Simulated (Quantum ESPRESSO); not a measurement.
# NaFeAs: orders under volume

How does volume change the magnetic state of NaFeAs?

Method: PBE; plane waves with GBRV 1.5 PBE potentials, no spin-orbit coupling, in Quantum ESPRESSO 7.5.

### Step 1. Set-up

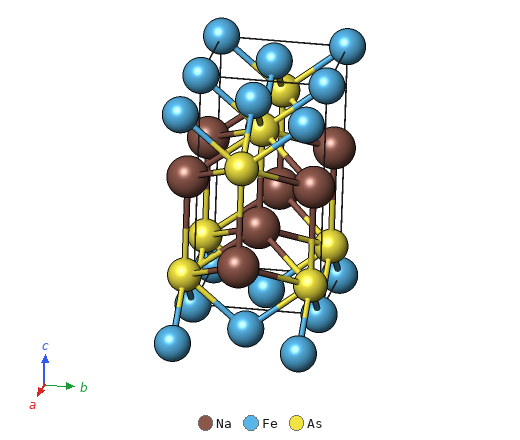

The starting structure, seen slightly off an axis (sodium brown, iron blue, arsenic yellow). 2×1×1 cells are drawn. Some periodic images of atoms are drawn too.

The cell comes from Materials Project 2023-11-01, a database of computed structures, and need not be the stable phase.

### Step 2. Volume 0.92, ferro ++

All lengths scale alike; the factor is that of the volume. Atoms keep their fractional places. Seeded atoms are those given a starting moment.

File pw.in:

```
&CONTROL
  calculation = 'scf'
  prefix = 'pwscf'
  outdir = './tmp'
  pseudo_dir = './pseudo'
  disk_io = 'nowf'
  tprnfor = .true.
  tstress = .true.
/
&SYSTEM
  ibrav = 0
  nat = 6
  ntyp = 3
  ecutwfc = 40
  ecutrho = 280
  nbnd = 43
  occupations = 'smearing'
  smearing = 'fd'
  degauss = 0.00367493
  nspin = 2
  starting_magnetization(1) = 0
  starting_magnetization(2) = 0.175
  starting_magnetization(3) = 0
/
&ELECTRONS
  conv_thr = 1.2d-08
  electron_maxstep = 150
  mixing_beta = 0.3
/
ATOMIC_SPECIES
Na     22.9898 na_pbe_v1.5.uspp.F.UPF
Fe     55.8450 fe_pbe_v1.5.uspp.F.UPF
As     74.9216 as_pbe_v1.uspp.F.UPF
CELL_PARAMETERS bohr
   7.1252141790    0.0000000000    0.0000000000
   0.0000000000    7.1252141790    0.0000000000
   0.0000000000    0.0000000000   13.4576034498
ATOMIC_POSITIONS crystal
Na      0.0000000000    0.5000000000    0.3571843000
Na      0.5000000000    0.0000000000    0.6428157000
Fe      0.0000000000    0.0000000000    0.0000000000
Fe      0.5000000000    0.5000000000    0.0000000000
As      0.5000000000    0.0000000000    0.2137191700
As      0.0000000000    0.5000000000    0.7862808300
K_POINTS automatic
8 8 4 0 0 0
```

Command:

```sh
$ OMP_NUM_THREADS=1 mpirun -n 2 pw.x -nk 2 -in pw.in > pw.out
```

What it wrote:

```text
Program PWSCF v.7.5 starts

     Message from routine setup:
     using ibrav=0 with symmetry is DISCOURAGED, use correct ibrav instead

     K-points division:     npool     =       2
     Subspace diagonalization in iterative solution of the eigenvalue problem:

     bravais-lattice index     =            0
     lattice parameter (alat)  =       7.1252  a.u.
     unit-cell volume          =     683.2247 (a.u.)^3
     number of atoms/cell      =            6
     number of atomic types    =            3
     number of electrons       =        60.00
     number of Kohn-Sham states=           43
     kinetic-energy cutoff     =      40.0000  Ry
     charge density cutoff     =     280.0000  Ry
     scf convergence threshold =      1.2E-08
     mixing beta               =       0.3000
     number of iterations used =            8  plain     mixing
     Exchange-correlation= SLA  PW   PBE  PBE
                           (   1   4   3   4   0   0   0)

     celldm(1)=   7.125214  celldm(2)=   0.000000  celldm(3)=   0.000000
     celldm(4)=   0.000000  celldm(5)=   0.000000  celldm(6)=   0.000000

     crystal axes: (cart. coord. in units of alat)
               a(1) = (   1.000000   0.000000   0.000000 )
               a(2) = (   0.000000   1.000000   0.000000 )
               a(3) = (   0.000000   0.000000   1.888730 )

     reciprocal axes: (cart. coord. in units 2 pi/alat)
               b(1) = (  1.000000  0.000000  0.000000 )
               b(2) = (  0.000000  1.000000  0.000000 )
               b(3) = (  0.000000  0.000000  0.529456 )

     PseudoPot. # 1 for Na read from file:
     na_pbe_v1.5.uspp.F.UPF
     Pseudo is Ultrasoft, Zval =  9.0

     PseudoPot. # 2 for Fe read from file:
     fe_pbe_v1.5.uspp.F.UPF
     Pseudo is Ultrasoft + core correction, Zval = 16.0

     PseudoPot. # 3 for As read from file:
     as_pbe_v1.uspp.F.UPF
     Pseudo is Ultrasoft + core correction, Zval =  5.0

     atomic species   valence    mass     pseudopotential
     Na                9.00    22.98980     Na( 1.00)
     Fe               16.00    55.84500     Fe( 1.00)
     As                5.00    74.92160     As( 1.00)

     Starting magnetic structure
     atomic species   magnetization
     Na              0.000
     Fe              0.175
     As              0.000

     16 Sym. Ops., with inversion, found ( 8 have fractional translation)

   Cartesian axes

     site n.     atom                  positions (alat units)
         1        Na     tau(   1) = (   0.0000000   0.5000000   0.6746246  )
         2        Na     tau(   2) = (   0.5000000   0.0000000   1.2141051  )
         3        Fe     tau(   3) = (   0.0000000   0.0000000   0.0000000  )
         4        Fe     tau(   4) = (   0.5000000   0.5000000   0.0000000  )
         5        As     tau(   5) = (   0.5000000   0.0000000   0.4036577  )
         6        As     tau(   6) = (   0.0000000   0.5000000   1.4850719  )

     number of k points=    45  Fermi-Dirac smearing, width (Ry)=  0.0037
                       cart. coord. in units 2pi/alat
        k(    1) = (   0.0000000   0.0000000   0.0000000), wk =   0.0039062
        k(    2) = (   0.0000000   0.0000000   0.1323641), wk =   0.0078125
        k(    3) = (   0.0000000   0.0000000  -0.2647282), wk =   0.0039062
        k(    4) = (   0.0000000   0.1250000   0.0000000), wk =   0.0156250
        k(    5) = (   0.0000000   0.1250000   0.1323641), wk =   0.0312500
        [... 40 further k-points ...]

     Dense  grid:    53979 G-vectors     FFT dimensions: (  40,  40,  72)

     Smooth grid:    23319 G-vectors     FFT dimensions: (  30,  30,  60)

     Check: negative core charge=   -0.000017
     Generating pointlists ...
     new r_m :   0.3124 (alat units)  2.2257 (a.u.) for type    1
     new r_m :   0.2651 (alat units)  1.8887 (a.u.) for type    2
     new r_m :   0.2651 (alat units)  1.8887 (a.u.) for type    3

     Initial potential from superposition of free atoms

     starting charge      57.9869, renormalised to      60.0000
     Starting wfcs are   44 randomized atomic wfcs

     Self-consistent Calculation

     iteration #  1     ecut=    40.00 Ry     beta= 0.30
     Davidson diagonalization with overlap
     ethr =  1.00E-02,  avg # of iterations =  4.9

     total energy              =    -769.98849279 Ry
     estimated scf accuracy    <       6.79208386 Ry

     total magnetization       =     1.84 Bohr mag/cell
     absolute magnetization    =     2.68 Bohr mag/cell

     iteration #  2     ecut=    40.00 Ry     beta= 0.30
     Davidson diagonalization with overlap
     ethr =  1.00E-02,  avg # of iterations =  2.5

     total energy              =    -769.31950019 Ry
     estimated scf accuracy    <      29.97251403 Ry

     total magnetization       =     1.51 Bohr mag/cell
     absolute magnetization    =     2.11 Bohr mag/cell

     [... further iterations left out ...]

     iteration # 15     ecut=    40.00 Ry     beta= 0.30
     Davidson diagonalization with overlap
     ethr =  2.68E-10,  avg # of iterations =  2.9

     total energy              =    -772.03020111 Ry
     estimated scf accuracy    <       0.00000004 Ry

     total magnetization       =     3.48 Bohr mag/cell
     absolute magnetization    =     3.91 Bohr mag/cell

     iteration # 16     ecut=    40.00 Ry     beta= 0.30
     Davidson diagonalization with overlap
     ethr =  6.41E-11,  avg # of iterations =  2.7

     Magnetic moment per site  (integrated on atomic sphere of radius R)
     atom   1 (R=0.312)  charge=  8.2775  magn=  0.0084
     atom   2 (R=0.312)  charge=  8.2775  magn=  0.0084
     atom   3 (R=0.265)  charge= 14.2950  magn=  1.7433
     atom   4 (R=0.265)  charge= 14.2950  magn=  1.7433
     atom   5 (R=0.265)  charge=  2.6846  magn= -0.0571
     atom   6 (R=0.265)  charge=  2.6846  magn= -0.0571

     End of self-consistent calculation

     [... lines left out ...]
     the Fermi energy is     9.1735 ev

!    total energy              =    -772.03020123 Ry
     estimated scf accuracy    <          7.1E-09 Ry
     smearing contrib. (-TS)   =      -0.00263782 Ry
     internal energy E=F+TS    =    -772.02756340 Ry

     The total energy is F=E-TS. E is the sum of the following terms:
     one-electron contribution =    -605.36181549 Ry
     hartree contribution      =     323.27038803 Ry
     xc contribution           =    -150.54000179 Ry
     ewald contribution        =    -339.39613415 Ry

     total magnetization       =     3.48 Bohr mag/cell
     absolute magnetization    =     3.91 Bohr mag/cell

     convergence has been achieved in  16 iterations

     Forces acting on atoms (cartesian axes, Ry/au):

     atom    1 type  1   force =     0.00000000    0.00000000    0.00316638
     atom    2 type  1   force =     0.00000000    0.00000000   -0.00316638
     atom    3 type  2   force =     0.00000000    0.00000000    0.00000000
     atom    4 type  2   force =     0.00000000    0.00000000    0.00000000
     atom    5 type  3   force =     0.00000000    0.00000000   -0.00680314
     atom    6 type  3   force =     0.00000000    0.00000000    0.00680314

     Total force =     0.010612     Total SCF correction =     0.000033

     Computing stress (Cartesian axis) and pressure

          total   stress  (Ry/bohr**3)                   (kbar)     P=       28.60
   0.00017363   0.00000000   0.00000000           25.54        0.00        0.00
   0.00000000   0.00017363   0.00000000            0.00       25.54        0.00
   0.00000000   0.00000000   0.00023604            0.00        0.00       34.72

=------------------------------------------------------------------------------=
   JOB DONE.
=------------------------------------------------------------------------------=
```

It took 83 s on 2 MPI ranks of Intel Xeon 6975P-C (Granite Rapids), shared host; peak memory 0.45 GiB; 2.7 min of CPU time.

Spin moment in the atom's sphere by atom:

```csv
atom,spin moment in the atom's sphere (μB)
Na1,0.01
Na2,0.01
Fe3,1.74
Fe4,1.74
As5,-0.06
As6,-0.06
```

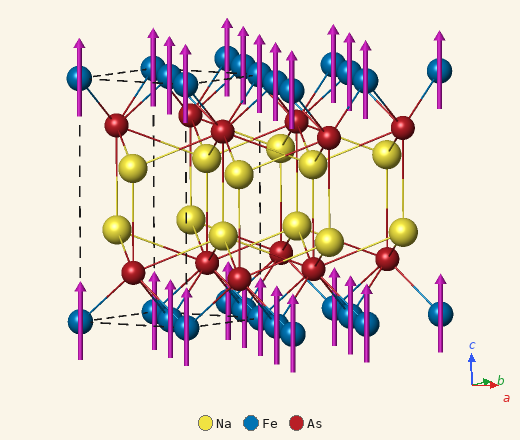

Spin moment in the atom's sphere as arrows, the longest 1.74 μB. Up and down stand for the sign. Arrows give size and sign along the axis of quantisation, drawn up and down the page. 2×2×1 cells are drawn. Some periodic images of atoms are drawn too.

This step gave:

* smearing term TS: 0.03589 eV
* pressure: 2.860 GPa
* magnetization: 3.48 μB
* absolute magnetization: 3.913 μB
* final state: ferromagnetic

### Step 3. Volume 0.92, antiferro +-

Changes to pw.in since step 2:

```diff
@@ -12,6 +12,6 @@
   nat = 6
-  ntyp = 3
+  ntyp = 4
   ecutwfc = 40
   ecutrho = 280
-  nbnd = 43
+  nbnd = 40
   occupations = 'smearing'
@@ -22,3 +22,4 @@
   starting_magnetization(2) = 0.175
-  starting_magnetization(3) = 0
+  starting_magnetization(3) = -0.175
+  starting_magnetization(4) = 0
 /
@@ -31,3 +32,4 @@
 Na     22.9898 na_pbe_v1.5.uspp.F.UPF
-Fe     55.8450 fe_pbe_v1.5.uspp.F.UPF
+Fe1    55.8450 fe_pbe_v1.5.uspp.F.UPF
+Fe2    55.8450 fe_pbe_v1.5.uspp.F.UPF
 As     74.9216 as_pbe_v1.uspp.F.UPF
@@ -40,4 +42,4 @@
 Na      0.5000000000    0.0000000000    0.6428157000
-Fe      0.0000000000    0.0000000000    0.0000000000
-Fe      0.5000000000    0.5000000000    0.0000000000
+Fe1     0.0000000000    0.0000000000    0.0000000000
+Fe2     0.5000000000    0.5000000000    0.0000000000
 As      0.5000000000    0.0000000000    0.2137191700
```

What it wrote:

```text
     [... lines left out ...]
Program PWSCF v.7.5 starts
     [... lines left out ...]
     number of atoms/cell      =            6
     [... lines left out ...]
     number of electrons       =        60.00
     number of Kohn-Sham states=           40
     kinetic-energy cutoff     =      40.0000  Ry
     charge density cutoff     =     280.0000  Ry
     scf convergence threshold =      1.2E-08
     [... lines left out ...]
      8 Sym. Ops. (no inversion) found
     [... lines left out ...]
     number of k points=    45  Fermi-Dirac smearing, width (Ry)=  0.0037
     [... lines left out ...]
     iteration # 19     ecut=    40.00 Ry     beta= 0.30
     [... lines left out ...]
     Magnetic moment per site  (integrated on atomic sphere of radius R)
     atom   1 (R=0.312)  charge=  8.2746  magn=  0.0000
     atom   2 (R=0.312)  charge=  8.2746  magn=  0.0000
     atom   3 (R=0.265)  charge= 14.3027  magn=  1.9589
     atom   4 (R=0.265)  charge= 14.3027  magn= -1.9590
     atom   5 (R=0.265)  charge=  2.6966  magn=  0.0000
     atom   6 (R=0.265)  charge=  2.6966  magn=  0.0000
     [... lines left out ...]
     the Fermi energy is     9.2531 ev
!    total energy              =    -772.03477674 Ry
     estimated scf accuracy    <          4.1E-09 Ry
     smearing contrib. (-TS)   =      -0.00263246 Ry
     [... lines left out ...]
     total magnetization       =    -0.00 Bohr mag/cell
     absolute magnetization    =     4.39 Bohr mag/cell
     convergence has been achieved in  19 iterations
     [... lines left out ...]
     Total force =     0.039556     Total SCF correction =     0.000040
     [... lines left out ...]
          total   stress  (Ry/bohr**3)                   (kbar)     P=       40.72
     [... lines left out ...]
```

Wall time 91 s (2 MPI ranks); peak memory 0.51 GiB; 3 min of CPU time.

Spin moment in the atom's sphere by atom:

| atom | spin moment in the atom's sphere (μB) |
| --- | --- |
| Na1 | 0.00 |
| Na2 | 0.00 |
| Fe3 | 1.96 |
| Fe4 | -1.96 |
| As5 | 0.00 |
| As6 | 0.00 |

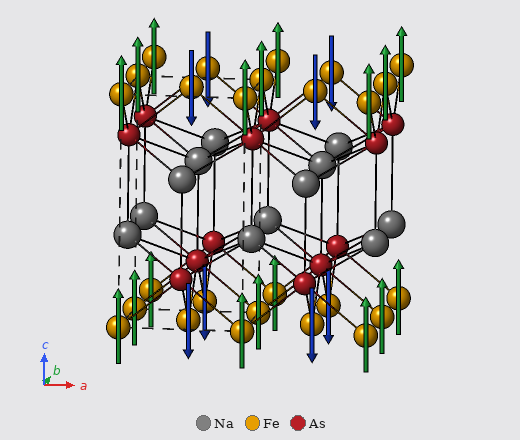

Spin moment in the atom's sphere as arrows, the longest 1.96 μB. Up and down stand for the sign. Arrows give size and sign along the axis of quantisation, drawn up and down the page. The two directions have two colours. 2×2×1 cells are drawn. Some periodic images of atoms are drawn too.

This step gave:

```
smearing term TS       : 0.03582 eV
pressure               : 4.072 GPa
magnetization          : 0 μB
absolute magnetization : 4.394 μB
final state            : antiferromagnetic
```

### Step 4. Volume 0.92, no spin polarisation

Changes to pw.in since step 3:

```diff
@@ -12,3 +12,3 @@
   nat = 6
-  ntyp = 4
+  ntyp = 3
   ecutwfc = 40
@@ -19,7 +19,2 @@
   degauss = 0.00367493
-  nspin = 2
-  starting_magnetization(1) = 0
-  starting_magnetization(2) = 0.175
-  starting_magnetization(3) = -0.175
-  starting_magnetization(4) = 0
 /
@@ -32,4 +27,3 @@
 Na     22.9898 na_pbe_v1.5.uspp.F.UPF
-Fe1    55.8450 fe_pbe_v1.5.uspp.F.UPF
-Fe2    55.8450 fe_pbe_v1.5.uspp.F.UPF
+Fe     55.8450 fe_pbe_v1.5.uspp.F.UPF
 As     74.9216 as_pbe_v1.uspp.F.UPF
@@ -42,4 +36,4 @@
 Na      0.5000000000    0.0000000000    0.6428157000
-Fe1     0.0000000000    0.0000000000    0.0000000000
-Fe2     0.5000000000    0.5000000000    0.0000000000
+Fe      0.0000000000    0.0000000000    0.0000000000
+Fe      0.5000000000    0.5000000000    0.0000000000
 As      0.5000000000    0.0000000000    0.2137191700
```

What it wrote:

```text
     [... lines left out ...]
Program PWSCF v.7.5 starts
     [... lines left out ...]
     number of atoms/cell      =            6
     [... lines left out ...]
     number of electrons       =        60.00
     number of Kohn-Sham states=           40
     kinetic-energy cutoff     =      40.0000  Ry
     charge density cutoff     =     280.0000  Ry
     scf convergence threshold =      1.2E-08
     [... lines left out ...]
     16 Sym. Ops., with inversion, found ( 8 have fractional translation)
     [... lines left out ...]
     number of k points=    45  Fermi-Dirac smearing, width (Ry)=  0.0037
     [... lines left out ...]
     iteration # 14     ecut=    40.00 Ry     beta= 0.30
     [... lines left out ...]
     the Fermi energy is     9.2349 ev
!    total energy              =    -772.01092479 Ry
     estimated scf accuracy    <          7.8E-10 Ry
     smearing contrib. (-TS)   =      -0.00289026 Ry
     [... lines left out ...]
     convergence has been achieved in  14 iterations
     [... lines left out ...]
     Total force =     0.095550     Total SCF correction =     0.000021
     [... lines left out ...]
          total   stress  (Ry/bohr**3)                   (kbar)     P=       -5.76
     [... lines left out ...]
```

It took 39 s on 2 MPI ranks; peak memory 0.41 GiB.

This step gave:

* smearing term TS: 0.03932 eV
* pressure: -0.576 GPa
* final state: non-magnetic (no spin polarisation)

### Step 5. Volume 1.08, ferro ++

Changes to pw.in since step 4:

```diff
@@ -15,3 +15,3 @@
   ecutrho = 280
-  nbnd = 40
+  nbnd = 43
   occupations = 'smearing'
@@ -19,2 +19,6 @@
   degauss = 0.00367493
+  nspin = 2
+  starting_magnetization(1) = 0
+  starting_magnetization(2) = 0.175
+  starting_magnetization(3) = 0
 /
@@ -30,5 +34,5 @@
 CELL_PARAMETERS bohr
-   7.1252141790    0.0000000000    0.0000000000
-   0.0000000000    7.1252141790    0.0000000000
-   0.0000000000    0.0000000000   13.4576034498
+   7.5164002706    0.0000000000    0.0000000000
+   0.0000000000    7.5164002706    0.0000000000
+   0.0000000000    0.0000000000   14.1964482289
 ATOMIC_POSITIONS crystal
```

What it wrote:

```text
     [... lines left out ...]
Program PWSCF v.7.5 starts
     [... lines left out ...]
     number of atoms/cell      =            6
     [... lines left out ...]
     number of electrons       =        60.00
     number of Kohn-Sham states=           43
     kinetic-energy cutoff     =      40.0000  Ry
     charge density cutoff     =     280.0000  Ry
     scf convergence threshold =      1.2E-08
     [... lines left out ...]
     16 Sym. Ops., with inversion, found ( 8 have fractional translation)
     [... lines left out ...]
     number of k points=    45  Fermi-Dirac smearing, width (Ry)=  0.0037
     [... lines left out ...]
     iteration # 16     ecut=    40.00 Ry     beta= 0.30
     [... lines left out ...]
     Magnetic moment per site  (integrated on atomic sphere of radius R)
     atom   1 (R=0.312)  charge=  8.2760  magn=  0.0103
     atom   2 (R=0.312)  charge=  8.2760  magn=  0.0103
     atom   3 (R=0.265)  charge= 14.3959  magn=  2.7260
     atom   4 (R=0.265)  charge= 14.3959  magn=  2.7260
     atom   5 (R=0.265)  charge=  2.9364  magn= -0.0418
     atom   6 (R=0.265)  charge=  2.9364  magn= -0.0418
     [... lines left out ...]
     the Fermi energy is     7.1933 ev
!    total energy              =    -772.02398264 Ry
     estimated scf accuracy    <       0.00000001 Ry
     smearing contrib. (-TS)   =      -0.00274000 Ry
     [... lines left out ...]
     total magnetization       =     5.54 Bohr mag/cell
     absolute magnetization    =     5.97 Bohr mag/cell
     convergence has been achieved in  16 iterations
     [... lines left out ...]
     Total force =     0.035307     Total SCF correction =     0.000084
     [... lines left out ...]
          total   stress  (Ry/bohr**3)                   (kbar)     P=      -43.46
     [... lines left out ...]
```

It took 90 s on 2 MPI ranks; peak memory 0.6 GiB; 3 min of CPU time.

Numbers from this step:

```yaml
smearing_term_ts: 0.03728 eV
pressure: -4.346 GPa
magnetization: 5.541 μB
absolute_magnetization: 5.97 μB
final_state: ferromagnetic
largest_moment: 2.726 μB
```

### Step 6. Trends

The runs not shown differ from these in the moved quantity alone.

States, by row:

| volume | ferro ++ | antiferro +- | no spin polarisation |
| --- | --- | --- | --- |
| 0.92 | ferromagnetic | antiferromagnetic | non-magnetic |
| 0.96 | ferromagnetic | antiferromagnetic | non-magnetic |
| 1 | ferromagnetic | antiferromagnetic | non-magnetic |
| 1.04 | ferromagnetic | antiferromagnetic | non-magnetic |
| 1.08 | ferromagnetic | antiferromagnetic | non-magnetic |

Largest site moment against volume:

```csv
volume (factor),ferro ++ (μB),antiferro +- (μB)
0.9200,1.74,1.96
0.9600,2.28,2.16
1.0000,2.46,2.32
1.0400,2.59,2.46
1.0800,2.73,2.57
```

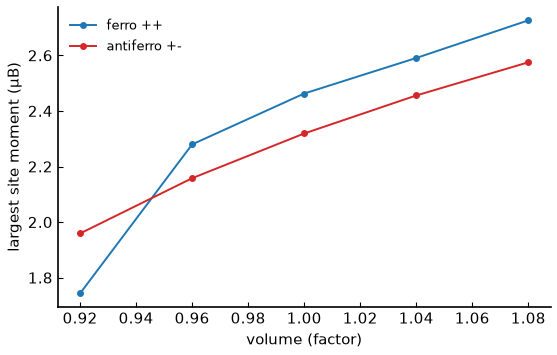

Largest site moment against volume.

The energy less that of the parallel start by volume; values in meV a seeded atom:

```
volume (factor)  antiferro +-  no spin polarisation
         0.9200         -31.1                   131
         0.9600         -40.3                   189
         1.0000         -34.1                   267
         1.0400         -28.8                   347
         1.0800         -23.0                   428
```

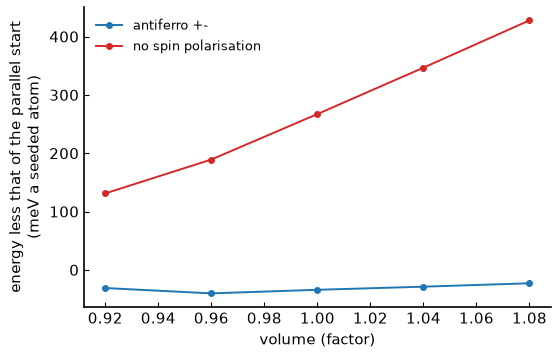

Energy less that of the parallel start, plotted against volume.

The energy over the lowest by volume; values in meV an atom:

```csv
volume (factor),ferro ++,antiferro +-,no spin polarisation
0.9200,22.4,12.0,66.1
0.9600,13.4,0,76.5
1.0000,11.7,0.375,101
1.0400,20.2,10.6,136
1.0800,36.5,28.9,179
```

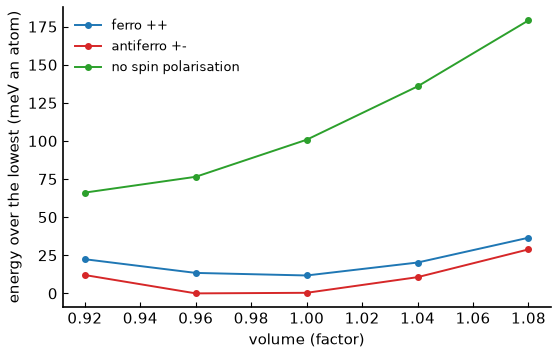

Energy over the lowest, plotted against volume.

### Step 7. What came out

```json
{"moment, parallel start": "1.74 to 2.73 μB", "states met from these starts": "antiferromagnetic and ferromagnetic"}
```

In words: The moment of the parallel start goes from 1.74 μB at 0.92 to 2.73 μB at 1.08. The net moment of the cell goes from 3.48 to 5.54 μB. The radius of the spheres follows the nearest distance, so part of the change of the site moments is the spheres'. The largest moment of the start antiferro +- lies between 1.96 and 2.57 μB. The start antiferro +- lies under the parallel one at every finished point, by 23.0 to 40.3 meV a seeded atom.

[Logs and program files are shortened in this print: banners, set-up blocks, solver, clock and traceback lines can be left out without a mark of their own.]

[Logs are printed without paths, hosts, clocks, repeated set-up lines and the standing remarks that a program may print on its own settings, such as how far it seeks lower states.]

[Hosts, paths, dates, database ids (printed as entryN), source tags and the programs' standing remarks are cut or masked in the printed files.]

[Where a cell is said to come from a database of computed structures, the database is the Materials Project.]
